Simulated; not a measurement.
**HfSiO4 (Hafnon): the gap under strain at three levels**

Does the cheap functional get the change of gap under strain right for HfSiO4 (Hafnon)?

Program: an electronic-structure code. Level of theory: a semilocal functional, HSE06 and G0W0, plane waves, PAW. Results are calculated unless marked as measured.

### Step 1. Set-up

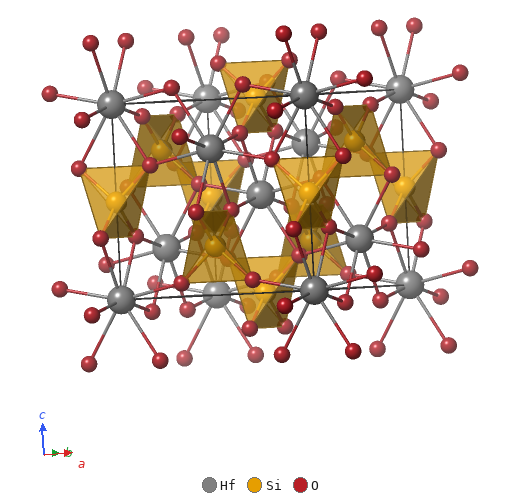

Start, viewed slightly off an axis; hafnium grey, silicon orange, oxygen red. This picture shows the conventional cell, with its axes. Some periodic images of atoms are drawn too.

Structure file:

```cif
data_structure
_symmetry_space_group_name_H-M 'P 1'
_symmetry_Int_Tables_number 1
_cell_length_a 5.5217
_cell_length_b 5.5217
_cell_length_c 5.5217
_cell_angle_alpha 106.953
_cell_angle_beta 106.953
_cell_angle_gamma 114.635
_cell_volume 128.80
loop_
_atom_site_label
_atom_site_type_symbol
_atom_site_fract_x
_atom_site_fract_y
_atom_site_fract_z
_atom_site_occupancy
Hf1 Hf 0.75000 0.25000 0.50000 1
Hf2 Hf 0.00000 0.00000 0.00000 1
Si3 Si 0.25000 0.75000 0.50000 1
Si4 Si 0.50000 0.50000 0.00000 1
O5 O 0.13530 0.31980 0.81550 1
O6 O 0.06980 0.75430 0.68450 1
O7 O 0.50430 0.31980 0.18450 1
O8 O 0.06980 0.38530 0.31550 1
O9 O 0.61470 0.93020 0.68450 1
O10 O 0.68020 0.86470 0.18450 1
O11 O 0.24570 0.93020 0.31550 1
O12 O 0.68020 0.49570 0.81550 1
```

The start is a cell from the Crystallography Open Database. Spin-orbit coupling is left out unless a step names it.

### Step 2. Unstrained: relaxing the ions

A relaxation at this level of theory: leftover forces would pass straight into the levels.

This step: DFT, PBE, plane waves, PAW; PAW set soft_1.

Contents of input.yaml:

```yaml
crystal:
  lattice:
    - [-3.28625, 3.28625, 2.9816]
    - [3.28625, -3.28625, 2.9816]
    - [3.28625, 3.28625, -2.9816]
  atoms:
    - { symbol: Hf, position: [0.75, 0.25, 0.5] }
    - { symbol: Hf, position: [0.0, 0.0, 0.0] }
    - { symbol: Si, position: [0.25, 0.75, 0.5] }
    - { symbol: Si, position: [0.5, 0.5, 0.0] }
    - { symbol: O, position: [0.1353, 0.3198, 0.8155] }
    - { symbol: O, position: [0.0698, 0.7543, 0.6845] }
    - { symbol: O, position: [0.5043, 0.3198, 0.1845] }
    - { symbol: O, position: [0.0698, 0.3853, 0.3155] }
    - { symbol: O, position: [0.6147, 0.9302, 0.6845] }
    - { symbol: O, position: [0.6802, 0.8647, 0.1845] }
    - { symbol: O, position: [0.2457, 0.9302, 0.3155] }
    - { symbol: O, position: [0.6802, 0.4957, 0.8155] }
kpoints:
  mp_grid: { grid: [4, 4, 4] }
hamiltonian:
  xc: pbe
  pseudopotentials: { kind: paw, paw: { folder: soft_1 } }
scf:
  occupations: { method: fermi_dirac, width: 0.02 }
relax:
  f_tol: 0.01
```

Command:

```sh
> dft run input.yaml --threads 2 --pin off --max-ram 73728MiB --backend cuda --events-out ev --progress --plain --runs-dir out --devices 1 --max-vram 13GiB
```

Numbers of over 12 decimals in the logs are rounded to 6 here.

What it wrote:

```text
GPUs: using 1 of 1 available (devices: 1).
Engine: dft, x86_64-unknown-linux-gnu
Pseudopotentials: kind: paw
Pseudopotential: Hf, paw, valence charge 26, recommended cutoff 420 eV (normal), soft_1/Hf.paw
Pseudopotential: Si, paw, valence charge 4, recommended cutoff 420 eV (normal), soft_1/Si.paw
Pseudopotential: O, paw, valence charge 6, recommended cutoff 420 eV (normal), soft_1/O.paw
Functional definition: PBE
  parameter kappa = 0.804
  parameter beta = 0.066725
  exchange = pbe_x(kappa = kappa, mu = beta*pi^2/3)
  correlation = pbe_c(beta = beta)
device memory: the entry about to start is reckoned to put 2.4 GiB on a device that reports 68.7 GiB free (of which the cap on the GPU budget leaves the run 13.0 GiB)
GPU FFT provider: cuFFT
GPU libraries: cuBLAS 13.8.2, cuFFT 12.4.0, cuSOLVER 12.3.4
Crystal: 12 atoms, lattice volume = 128.798 Å³
Basis set: ecut = 420 eV, 2513 PW (Γ), exchange–correlation on 80×80×80 points (8 copies of the dense FFT grid, shifted against one another)
Bands: 66, of which v1, the nominal top of the filled ones, is band 54 counted from 1 (53 counted from 0)
Symmetry: 16 space group operations
Space group: I41/amd (ITA 141), of the structure as read, at distance tolerance 5.1e-5 Å
k-points: 13 of 64
Non-local potential: Hf, projectors of the file, l = 0: 3, l = 1: 2, l = 2: 2, l = 3: 3
Non-local potential: Si, projectors of the file, l = 0: 2, l = 1: 2, l = 2: 1
Non-local potential: O, projectors of the file, l = 0: 2, l = 1: 2, l = 2: 1
PAW form: soft (Blöchl's): semilocal exchange-correlation on the pseudo side does not see the compensation charge
PAW one-centre angular grid: Hf, 590 points (default); XC on 64 Gauss nodes
PAW one-centre angular grid: Si, 110 points (default); XC on 64 Gauss nodes
PAW one-centre angular grid: O, 110 points (default); XC on 64 Gauss nodes
Initial density: superposition of atomic densities (chi_scale 0.1, normalization cell, long waves kept (reshape's long-wave potential 0.03 eV rms))
Initial wavefunctions: pseudopotential atomic-orbital guess
GPU buffer pool allocated for 64000 grid points (all kernels)
GPU transforms: local potential and band sums: pruned to the plane-wave sphere, on 40×40×40
Functional: x = pbe(κ = 0.804, μ = 0.219515), c = pbe(β = 0.066725)
SCF iter   1: F=—  HF=-37280.946184 eV  |F-HF|=—  |Δ(HF+E_count)|=         —  Δρ=1.11e-1  dr2=2.34e1  ethr=3.10e-3  ⟨swp⟩=6.2  Hψ=3279  notcnv=0  defer=6
preconditioner: auto → Resta (q_TF=auto, 2.649 Å⁻¹)  ε∞=4.8  [insulator: Δε(μ)=3.444 eV  Ē_g=16.025 eV  σ=0.020 eV  W_gap=1.00  n_scr=42 (ndim 8)  ℏωp=31.4 eV  f_vac=0.000  D(μ)=0.00/eV (n_scr^D=0)  ε∞_Penn≈4.8]
[...]
SCF 1 converged in 9 iterations: F = -37273.374866 eV  dr2 = 1.78e-7
[...]
relax step   1: F+E_penalty+E_count = -37273.37486646 eV  Δ(F+E_penalty+E_count) = +0.000e0 eV  max|allowed force component| = 2.772e-1 eV/Å  Δτ_max = 0.0000 Å  (9 SCF iters, dr2 threshold 2.50e-6 eV, accepted)
[...]
relax step   2: F+E_penalty+E_count = -37273.38173149 eV  Δ(F+E_penalty+E_count) = -6.865e-3 eV  max|allowed force component| = 1.132e-1 eV/Å  Δτ_max = 0.0036 Å  (4 SCF iters, dr2 threshold 4.80e-6 eV, accepted)
[...]
relax step   4: F+E_penalty+E_count = -37273.38311622 eV  Δ(F+E_penalty+E_count) = -1.884e-7 eV  max|allowed force component| = 7.077e-4 eV/Å  Δτ_max = 0.0000 Å  (3 SCF iters, accepted)
SCF converged after 3 iterations
Free energy (F): -37273.383116 eV
Harris-Foulkes:  -37273.383116 eV  (|F-HF|=4.15e-8)
Internal energy: -37273.383116 eV  (E = F + TS)
E sigma→0 (E₀):  -37273.383116 eV
Fermi energy:    12.172871 eV
--- Per-component energies (eV) ---
  E_band       = -272.577197
  E_kinetic    = 2265.243403
  E_local      = -18448.685707  (includes V_loc(G=0)·N_el)
  E_nonlocal   = 593.037777
  E_hartree    = 8570.677894
  E_xc         = -1223.010273
  E_vxc        = -1341.980188  (∫ρ·V_xc dr)
  E_paw        = -17729.659418  (= ΣΔE_a)
  E_vpaw       = -481.585706  (= ΣTr[D̂ρ^β])
  E_aug_tail   = 0.006509  (compensation charges beyond the density's cutoff)
  E_ewald      = -11300.993302
  E_smearing   = -0.000000  (= −TS)
  E_closure    = -0.000000  (closes the sum)
  Σ components = -37273.383116   (vs F -37273.383116, Δ=0.00e0)
--- Forces (eV/Å), atoms counted from 1 ---
  atom   1  Hf     0.00000000     0.00000000     0.00000000
  atom   2  Hf    -0.00000000     0.00000000    -0.00000000
  atom   3  Si    -0.00000000    -0.00000000    -0.00000000
  atom   4  Si     0.00000000     0.00000000     0.00000000
  atom   5  O     -0.00000000    -0.00031537    -0.00070771
  atom   6  O      0.00031537     0.00000000    -0.00070771
  atom   7  O     -0.00000000     0.00031537    -0.00070771
  atom   8  O     -0.00031537    -0.00000000    -0.00070771
  atom   9  O      0.00000000     0.00031537     0.00070771
  atom  10  O      0.00031537     0.00000000     0.00070771
  atom  11  O     -0.00000000    -0.00031537     0.00070771
  atom  12  O     -0.00031537    -0.00000000     0.00070771
  max |Σ_I F_I| component: 5.10e-18 eV/Å
--- Relaxed structure (4 steps of the walk, 4 accepted, 0 SCFs on fresh bases) ---
  F+E_penalty+E_count = -37273.38311622 eV   max|allowed force component| = 7.077e-4 eV/Å
  atoms:
    - { symbol: Hf, position: [0.75, 0.250000, 0.500000] }
    - { symbol: Hf, position: [0, 0, 0] }
    - { symbol: Si, position: [0.250000, 0.75, 0.500000] }
    - { symbol: Si, position: [0.5, 0.5, 0] }
    - { symbol: O, position: [0.133981, 0.319265, 0.814716] }
    - { symbol: O, position: [0.069265, 0.754549, 0.685284] }
    - { symbol: O, position: [0.504549, 0.319265, 0.185284] }
    - { symbol: O, position: [0.069265, 0.383981, 0.314716] }
    - { symbol: O, position: [0.616019, 0.930735, 0.685284] }
    - { symbol: O, position: [0.680735, 0.866019, 0.185284] }
    - { symbol: O, position: [0.245451, 0.930735, 0.314716] }
    - { symbol: O, position: [0.680735, 0.495451, 0.814716] }
```

The job ended after 11 s (1 × NVIDIA H100 80GB HBM3 (shared by 6 runs) with 2 threads of AMD EPYC 7R13 (Zen 3), shared host; peak memory 0.99 GiB).

The steps of the relaxation:

```csv
step,energy less that of the first step (eV),largest force component (eV/Å)
1,0.0000,0.2772
2,-0.0069,0.1132
3,-0.0082,0.0005
4,-0.0082,0.0007
```

The run keeps the 16 symmetry operations that it works with, so distortions that break them were not tested.

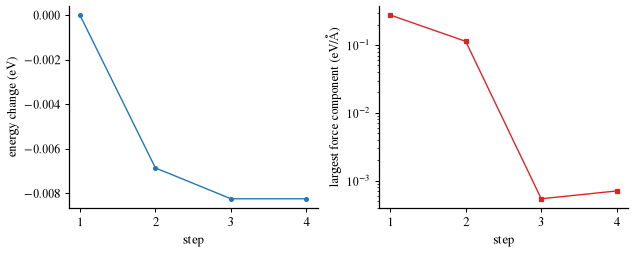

Energy and largest force along the relaxation.

### Step 3. Unstrained: PBE

Contents of input.yaml:

```yaml
crystal:
  lattice:
    - [-3.28625, 3.28625, 2.9816]
    - [3.28625, -3.28625, 2.9816]
    - [3.28625, 3.28625, -2.9816]
  atoms:
    - { symbol: Hf, position: [0.75, 0.25, 0.5] }
    - { symbol: Hf, position: [0.0, 0.0, 0.0] }
    - { symbol: Si, position: [0.25, 0.75, 0.5] }
    - { symbol: Si, position: [0.5, 0.5, 0.0] }
    - { symbol: O, position: [0.1339808991, 0.3192648318, 0.8147160673] }
    - { symbol: O, position: [0.0692648318, 0.7545487645, 0.6852839327] }
    - { symbol: O, position: [0.5045487645, 0.3192648318, 0.1852839327] }
    - { symbol: O, position: [0.0692648318, 0.3839808991, 0.3147160673] }
    - { symbol: O, position: [0.6160191009, 0.9307351682, 0.6852839327] }
    - { symbol: O, position: [0.6807351682, 0.8660191009, 0.1852839327] }
    - { symbol: O, position: [0.2454512355, 0.9307351682, 0.3147160673] }
    - { symbol: O, position: [0.6807351682, 0.4954512355, 0.8147160673] }
kpoints:
  mp_grid: { grid: [6, 6, 6] }
  band_path:
    path:
      - [0.0, 0.0, 0.0]
      - [0.0, 0.0, 0.5]
      - [-0.5, 0.5, 0.5]
      - [0.4557963, 0.4557963, -0.4557963]
      - [-0.4557963, 0.5442037, 0.4557963]
      - [0.25, 0.25, 0.25]
      - [0.0, 0.5, 0.0]
      - [0.04557963, 0.04557963, -0.04557963]
      - [0.2, 0.3, 0.2]
      - [0.1666666667, 0.1666666667, 0.1666666667]
    npoints: 1
hamiltonian:
  xc: pbe
  pseudopotentials: { kind: paw, paw: { folder: soft_1 } }
scf:
  occupations: { method: fermi_dirac, width: 0.02 }
  n_extra_bands: 8
output:
  eigenvalues: true
  forces: true
  stress: true
  write_density: true
  write_potential: true
  elf: true
  volumetric_format: npy
```

What it wrote:

```text
[...]
GPUs: using 1 of 1 available (devices: 1).
[...]
GPU FFT provider: cuFFT
GPU libraries: cuBLAS 13.8.2, cuFFT 12.4.0, cuSOLVER 12.3.4
Crystal: 12 atoms, lattice volume = 128.798 Å³
Basis set: ecut = 420 eV, 2513 PW (Γ), exchange–correlation on 80×80×80 points (8 copies of the dense FFT grid, shifted against one another)
Bands: 62, of which v1, the nominal top of the filled ones, is band 54 counted from 1 (53 counted from 0)
Symmetry: 16 space group operations
[...]
k-points: 30 of 216
[...]
GPU buffer pool allocated for 64000 grid points (all kernels)
[...]
SCF iter   1: F=—  HF=-37281.025152 eV  |F-HF|=—  |Δ(HF+E_count)|=         —  Δρ=1.11e-1  dr2=2.36e1  ethr=3.10e-3  ⟨swp⟩=6.1  Hψ=7405  notcnv=0
[...]
SCF iter  10: F=-37273.383082 eV  HF=-37273.383082 eV  |F-HF|=1.10e-8  |Δ(HF+E_count)|=   1.73e-7  Δρ=4.46e-6  dr2=2.76e-8  ethr=9.26e-11  ⟨swp⟩=16.7  Hψ=18802  notcnv=0
SCF 1 converged in 10 iterations: F = -37273.383082 eV  dr2 = 2.76e-8
[...]
NSCF: frozen V_eff on 10 k-points
SCF converged after 10 iterations
Free energy (F): -37273.383082 eV
[...]
Internal energy: -37273.383082 eV  (E = F + TS)
E sigma→0 (E₀):  -37273.383082 eV
Fermi energy:    12.167017 eV
[...]
--- Forces (eV/Å), atoms counted from 1 ---
  atom   1  Hf     0.00000000     0.00000000     0.00000000
  atom   2  Hf    -0.00000000     0.00000000    -0.00000000
  atom   3  Si    -0.00000000     0.00000000    -0.00000000
  atom   4  Si     0.00000000     0.00000000     0.00000000
  atom   5  O      0.00000000    -0.00024066    -0.00083107
  atom   6  O      0.00024066    -0.00000000    -0.00083107
  atom   7  O     -0.00000000     0.00024066    -0.00083107
  atom   8  O     -0.00024066     0.00000000    -0.00083107
  atom   9  O      0.00000000     0.00024066     0.00083107
  atom  10  O      0.00024066    -0.00000000     0.00083107
  atom  11  O      0.00000000    -0.00024066     0.00083107
  atom  12  O     -0.00024066     0.00000000     0.00083107
  max |Σ_I F_I| component: 1.15e-17 eV/Å
--- Stress (GPa, compression-positive) ---
        6.871194       0.000000       0.000000
        0.000000       6.871194      -0.000000
        0.000000       0.000000       7.545986
  P = ⅓ Tr σ = 7.0961 GPa (70.961 kbar)
--- Band table (eV; the first three rows and the last of 30) ---
  k-point 0: bands = [... 50 lower, 8.8866, 8.8866, 8.8978, 9.4448, 15.3210, 15.6135, 15.6678, 15.7544, ... 4 higher]
  k-point 1: bands = [... 50 lower, 8.6789, 8.7806, 8.9122, 9.3283, 15.2152, 15.3713, 15.6630, 15.7334, ... 4 higher]
  k-point 2: bands = [... 50 lower, 8.5890, 8.6975, 8.8499, 9.0560, 15.0419, 15.0445, 15.7393, 15.7963, ... 4 higher]
  k-point 29: bands = [... 50 lower, 8.3733, 8.3733, 8.5781, 8.5781, 15.7975, 15.7975, 16.1212, 16.1212, ... 4 higher]
```

Elapsed: 7.1 s, on 1 × NVIDIA H100 80GB HBM3 (shared by 6 runs) with 2 threads; peak memory 1 GiB; 5.6 s of CPU time.

This step gave:

```yaml
pressure: 7.096 GPa
gap: 5.479 eV
valence_top_at: k = (0.046, 0.046, -0.046)
conduction_bottom_at: k = (0.200, 0.300, 0.200)
least_direct_gap: 5.844 eV
```

The gap is indirect, with the least direct gap 0.37 eV higher. The pressure of 7 GPa says that this functional would expand the cell; it is kept.

### Step 4. Unstrained: G0W0

G0W0 replaces the xc potential by the self-energy, built once from these orbitals. Only a window of levels is corrected, while the sums run over the empty bands that the input names. This step takes PAW set soft_1 files.

This step: G0W0 on PBE, plane waves, PAW; PAW set soft_1.

input.yaml, the sections that differ from step 3:

```yaml
kpoints:
  mp_grid: { grid: [4, 4, 4] }
scf:
  occupations: { method: fixed }
gw:
  n_empty_bands: 484
  ecut_chi: 140
  qp_bands: [v4, c4]
  qp_kpoints: band_edges
  screening: { model: contour_deformation }
# crystal, hamiltonian: as in step 3
# output: removed
```

What it wrote:

```text
GPUs: using 1 of 1 available (devices: 1).
[...]
GPU FFT provider: cuFFT
GPU libraries: cuBLAS 13.8.2, cuFFT 12.4.0, cuSOLVER 12.3.4
Crystal: 12 atoms, lattice volume = 128.798 Å³
Basis set: ecut = 420 eV, 2513 PW (Γ)
Bands: 66, of which v1, the nominal top of the filled ones, is band 54 counted from 1 (53 counted from 0)
Symmetry: 16 space group operations
[...]
k-points: 13 of 64
[...]
GPU buffer pool allocated for 64000 grid points (all kernels)
[...]
SCF iter   1: F=—  HF=-37281.026004 eV  |F-HF|=—  |Δ(HF+E_count)|=         —  Δρ=1.12e-1  dr2=2.36e1  ethr=3.10e-3  ⟨swp⟩=5.0  Hψ=2975  notcnv=0  defer=119
[...]
SCF iter  10: F=-37273.383210 eV  HF=-37273.383210 eV  |F-HF|=6.98e-9  |Δ(HF+E_count)|=   1.02e-8  Δρ=3.59e-6  dr2=1.85e-8  ethr=9.26e-11  ⟨swp⟩=10.7  Hψ=4227  notcnv=0
SCF 1 converged in 10 iterations: F = -37273.383210 eV  dr2 = 1.85e-8
[...]
G₀W₀ screening: q 1/13
[... further progress lines ...]
[...]
SCF converged after 10 iterations
Free energy (F): -37273.383210 eV
[...]
Internal energy: -37273.383210 eV  (E = F + TS)
E sigma→0 (E₀):  -37273.383210 eV
Fermi energy:    9.444788 eV
[...]
--- Band table (eV; the first three rows and the last of 13) ---
  k-point 0: bands = [... 50 lower, 8.8866, 8.8866, 8.8978, 9.4448, 15.3210, 15.6135, 15.6678, 15.7544, ... 8 higher]
  k-point 1: bands = [... 50 lower, 8.6094, 8.7506, 8.8808, 9.2010, 15.1261, 15.1886, 15.6721, 15.7431, ... 8 higher]
  k-point 2: bands = [... 50 lower, 8.5392, 8.5392, 8.8571, 8.8571, 14.9423, 14.9423, 16.0485, 16.0485, ... 8 higher]
  k-point 12: bands = [... 50 lower, 8.3733, 8.3733, 8.5782, 8.5782, 15.7975, 15.7975, 16.1212, 16.1212, ... 8 higher]
--- G₀W₀: contour deformation, 6 samples at zero and on the imaginary axis and 2 off it, 64 q-points, 484 empty bands' worth ---
  eigenvalues of the whole cell's RPA ε∞ on this k-mesh (on a slab, of 1 + 4πα/V) = 3.6978, 3.6978, 3.8959; static W/v taken at q = 0 is 0.265712
  gw.qp_kpoints: band_edges: 13 of 13 stored k-points solved, in 1 pass; an edge of the gap read off the rows below is read off those points alone
    ik  band        ε_KS         Σx   Σc(E_QP)       V_xc       Z   E_QP_lin       E_QP  E_QP is
     0    51      8.8866   -26.9899     4.4627   -21.5101  0.7835     7.8595     7.8695  root
     0    52      8.8866   -26.9899     4.4627   -21.5101  0.7835     7.8595     7.8695  root
     0    53      8.8978   -26.3589     4.7476   -20.5238  0.7737     7.7970     7.8104  root
     0    54      9.4448   -26.6142     4.6582   -20.9466  0.7765     8.4248     8.4354  root
     0    55     15.3210   -11.9302    -5.0982   -18.1681  0.8136    16.4739    16.4607  root
     0    56     15.6135   -12.2138    -4.8212   -18.1862  0.8112    16.7778    16.7647  root
     0    57     15.6678    -9.3531    -4.1844   -14.4161  0.8381    16.5514    16.5464  root
     0    58     15.7544   -12.6077    -4.8992   -18.6810  0.8197    16.9408    16.9284  root
[...]
12    55     15.7975   -13.1587    -4.8141   -19.1827  0.8054    17.0227    17.0074  root
    12    56     15.7975   -13.1587    -4.8141   -19.1827  0.8054    17.0227    17.0074  root
    12    57     16.1212   -12.3654    -4.6964   -18.2671  0.8253    17.3381    17.3264  root
    12    58     16.1212   -12.3654    -4.6964   -18.2671  0.8253    17.3381    17.3264  root
```

The job ended after 35 s (1 × NVIDIA H100 80GB HBM3 (shared by 6 runs) with 2 threads; peak memory 2 GiB).

This step gave:

```
bands summed                                 : 538
RPA ε∞ on this mesh (eigenvalues)            : 3.698, 3.698, 3.896
plane waves in the screening matrix          : 513
q-points in the mesh                         : 64
G0W0 gap on the mesh                         : 7.530 eV
k of the valence top                         : 0, 0, 0
k of the conduction bottom                   : 0, 0, -0.5
starting gap on the mesh                     : 5.497 eV
Z at the valence top                         : 0.7765
Z at the conduction bottom                   : 0.8234
least direct G0W0 gap on the computed points : 8.020 eV
```

The gap on the mesh goes from 5.50 eV to 7.53 eV, a correction of +2.03 eV. Between the two edge states, bare exchange in place of the xc potential would open the gap by 11.42 eV, and correlation takes back 9.39 eV.

(Continued in part 2 of 5.)

[Paths, hosts, dates, memory and timing lines, banners, echoed tables and standing remarks are left out of the program output.]

[Logs are printed without paths, hosts, clocks, repeated set-up lines and the standing remarks that a program may print on its own settings, such as how far it seeks lower states.]

[Runs of the session that timed out or met a known fault of the program may be left out.]

[Cells called generated may have been cut or substituted from an entry of the Crystallography Open Database or the Materials Project.]

[Hosts, paths, dates, database ids (printed as entryN), source tags and the programs' standing remarks are cut or masked in the printed files.]
